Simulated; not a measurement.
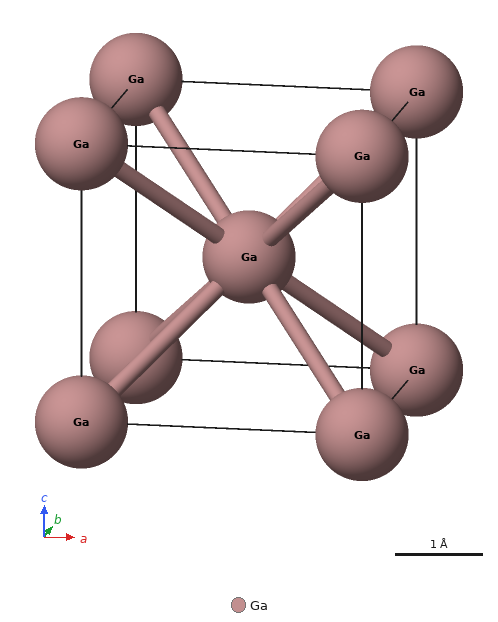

Figure 1. The structure (ball-and-stick view of the cell 2 times as large as that of the calculation, set on its symmetry axes, seen slightly off an axis).

# Run report: Ga, single-point calculation

Ga (Im-3m, 1 atom in the cell), computed with DFT, PBEsol, plane waves, PAW, no spin polarisation.

The structure was made by swapping elements on the sites of another compound; it need not be a known phase.

Input
```yaml
crystal:
  lattice:
    - [-1.647689963, 1.647689963, 1.647689963]
    - [1.647689963, -1.647689963, 1.647689963]
    - [1.647689963, 1.647689963, -1.647689963]
  atoms:
    - { symbol: Ga, position: [0.0, 0.0, 0.0] }
kpoints:
  mp_grid: { grid: [27, 27, 27] }
hamiltonian:
  xc: pbesol
scf:
  occupations: { method: gaussian, width: 0.1 }
output:
  forces: true
  eigenvalues: true
  stress: true
```

Run on 1 thread of an Arm (aarch64) CPU, shared host.

Run as:
```bash
dft run input.yaml --threads 1 --pin off --max-ram 1331MiB --backend cpu --events-out ev --progress --plain --runs-dir out
```

Output
```
Engine: dft, aarch64-unknown-linux-gnu
Pseudopotentials: kind: paw
Pseudopotential: Ga, paw, valence charge 13, recommended cutoff 420 eV (normal), Ga.paw
Functional definition: PBEsol
  exchange = pbesol_x
  correlation = pbesol_c
Crystal: 1 atoms, lattice volume = 17.893 Å³
Basis set: ecut = 420 eV, 369 PW (Γ), exchange–correlation on 40×40×40 points (8 copies of the dense FFT grid, shifted against one another)
Bands: 11, of which v1, the nominal top of the filled ones, is band 7 counted from 1 (6 counted from 0)
Symmetry: 48 space group operations
Space group: Im-3m (ITA 229), of the structure as read, at distance tolerance 2.6e-5 Å
k-points: 560 of 19683
Non-local potential: Ga, projectors of the file, l = 0: 2, l = 1: 2, l = 2: 3, l = 3: 1
PAW form: soft (Blöchl's): semilocal exchange-correlation on the pseudo side does not see the compensation charge
PAW frozen core: Ga, regenerated for the run's functional, and the local potential with it (the file was generated under x = pbe(κ = 0.804, μ = 0.2195149727645171), c = pbe(β = 0.06672455060314922))
PAW one-centre angular grid: Ga, 590 points (default); XC on 64 Gauss nodes
Initial density: superposition of atomic densities (neutral atoms: chi_scale 0, normalization atom), corrected by the library's trained network
Initial wavefunctions: pseudopotential atomic-orbital guess
Functional: x = pbesol(κ = 0.804, μ = 0.12345679012345678), c = pbesol(β = 0.046)
SCF iter   1: F=—  HF=-3743.164913 eV  |F-HF|=—  |Δ(HF+E_count)|=         —  Δρ=1.38e-3  dr2=2.66e-4  ethr=1.77e-3  ⟨swp⟩=5.0  Hψ=35986  notcnv=0
preconditioner: auto → none  [metal: Δε(μ)=0.026 eV  Ē_g=21.911 eV  σ=0.100 eV  W_gap=0.15  n_scr=0 (ndim 8)  ℏωp=31.7 eV  f_vac=0.000  D(μ)=0.31/eV (n_scr^D=0)]
SCF iter   2: F=—  HF=-3743.164407 eV  |F-HF|=—  |Δ(HF+E_count)|=   5.06e-4  Δρ=3.24e-4  dr2=9.77e-6  ethr=2.05e-6  ⟨swp⟩=2.0  Hψ=14108  notcnv=0
SCF iter   3: F=—  HF=-3743.164412 eV  |F-HF|=—  |Δ(HF+E_count)|=   5.56e-6  Δρ=1.58e-4  dr2=2.14e-6  ethr=7.52e-8  ⟨swp⟩=1.0  Hψ=5896  notcnv=0
iter 4 did not close the SCF: its close was put off for the readings that it lacked (scf_convergence_deferred on its scf_iter line)
SCF iter   4: F=-3743.164415 eV  HF=-3743.164415 eV  |F-HF|=3.52e-9  |Δ(HF+E_count)|=   2.84e-6  Δρ=8.67e-6  dr2=7.99e-9  ethr=1.65e-8  ⟨swp⟩=2.0  Hψ=6722  notcnv=0
iter 5 did not close the SCF: its close was put off for the readings that it lacked (scf_convergence_deferred on its scf_iter line)
SCF iter   5: F=-3743.164415 eV  HF=-3743.164415 eV  |F-HF|=4.15e-9  |Δ(HF+E_count)|=   4.77e-9  Δρ=5.09e-6  dr2=2.42e-9  ethr=6.15e-11  ⟨swp⟩=2.0  Hψ=9539  notcnv=0
SCF iter   6: F=-3743.164415 eV  HF=-3743.164415 eV  |F-HF|=4.55e-12  |Δ(HF+E_count)|=   1.61e-9  Δρ=4.10e-7  dr2=9.70e-12  ethr=1.86e-11  ⟨swp⟩=2.4  Hψ=21549  notcnv=0
SCF 1 converged in 6 iterations: F = -3743.164415 eV  dr2 = 9.70e-12
  greatest PAW one-centre occupation: 0.995 electrons in one spin orbital (limit 2), on the Ga atom at site 0 (counted from 0), in its partial waves of l = 2
```

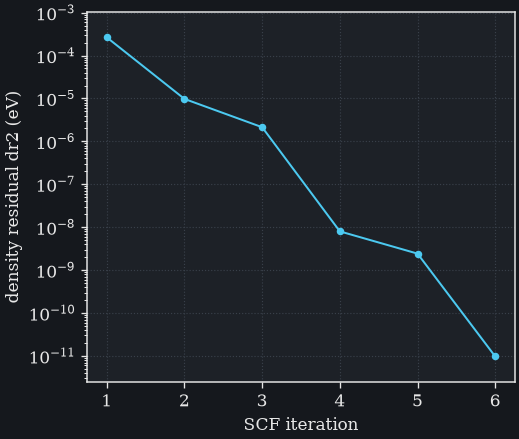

Figure 2. Convergence of the self-consistent field: density residual dr2 against the SCF iteration. The residual falls at every step.

```
SCF converged after 6 iterations
Free energy (F): -3743.164415 eV
Harris-Foulkes:  -3743.164415 eV  (|F-HF|=4.55e-12)
Internal energy: -3743.162871 eV  (E = F + TS)
E sigma→0 (E₀):  -3743.163643 eV
Entropy (-TS):   -0.001544 eV (-1.544 meV/atom)
Fermi energy:    10.319917 eV
--- Per-component energies (eV) ---
  E_band       = -28.010433
  E_kinetic    = 115.260378
  E_local      = -1744.721958  (includes V_loc(G=0)·N_el)
  E_nonlocal   = 423.214462
  E_hartree    = 821.051675
  E_xc         = -69.231722
  E_vxc        = -58.795932  (∫ρ·V_xc dr)
  E_paw        = -1945.865735  (= ΣΔE_a)
  E_vpaw       = -405.070477  (= ΣTr[D̂ρ^β])
  E_aug_tail   = -0.000104  (compensation charges beyond the density's cutoff)
  E_ewald      = -1343.732844
  E_core_change = 0.862978  (= ΣΔE_core)
  E_smearing   = -0.001544  (= −TS)
  E_closure    = 0.000000  (closes the sum)
  Σ components = -3743.164415   (vs F -3743.164415, Δ=0.00e0)
--- Forces (eV/Å), atoms counted from 1 ---
  atom   1  Ga    -0.00000000     0.00000000     0.00000000
  max |Σ_I F_I| component: 1.23e-31 eV/Å
--- Stress (GPa, compression-positive) ---
        0.184954       0.000000       0.000000
       -0.000000       0.184954      -0.000000
       -0.000000       0.000000       0.184954
  P = ⅓ Tr σ = 0.1850 GPa (1.850 kbar)
--- Band table (eV; the first three rows and the last of 560) ---
  k-point 0: bands = ["-4.6326", "-4.6326", "-4.6326", "-4.4189", "-4.4189", "-1.1563", "23.5101", "23.5101", "23.5101", "27.7671", "27.7671"]
  k-point 1: bands = ["-4.6340", "-4.6317", "-4.6282", "-4.4202", "-4.4189", "-1.1176", "23.1058", "23.2830", "23.4381", "27.0627", "27.1180"]
  k-point 2: bands = ["-4.6379", "-4.6292", "-4.6149", "-4.4242", "-4.4188", "-1.0012", "22.0454", "22.7328", "23.2252", "26.2140", "26.3241"]
  k-point 559: bands = ["-4.7539", "-4.7529", "-4.3196", "-4.3196", "-4.3189", "11.3728", "11.9470", "11.9470", "12.6182", "16.1262", "16.2992"]
```

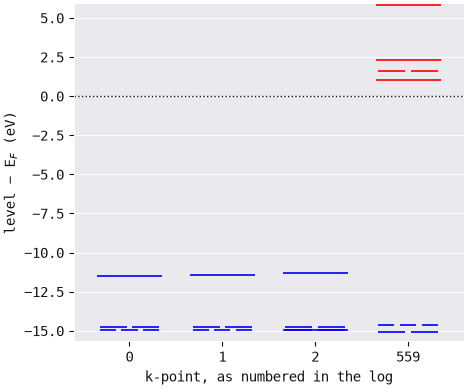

Figure 3. Kohn–Sham levels near the Fermi level (dotted) at the few k-points that the log prints; levels within 0.02 eV of each other stand side by side. The system is metallic on the full mesh.

Key numbers

- outcome: converged
- space group (tolerance 0.01 Å): Im-3m (229)
- electrons treated: 13
- free energy: −3743.1644 eV
- Fermi energy: 10.320 eV
- gap on the k-point mesh: none (metallic)
- pressure: 0.18 GPa
- largest force (length of the vector): under 0.001 eV/Å
- wall time: 4.8 s
- peak memory: 0.38 GiB

Settings chosen away from the usual ones: kpoints.mp_grid.grid set to [27, 27, 27] (from [18, 18, 18]); basis.ecutwfc removed.
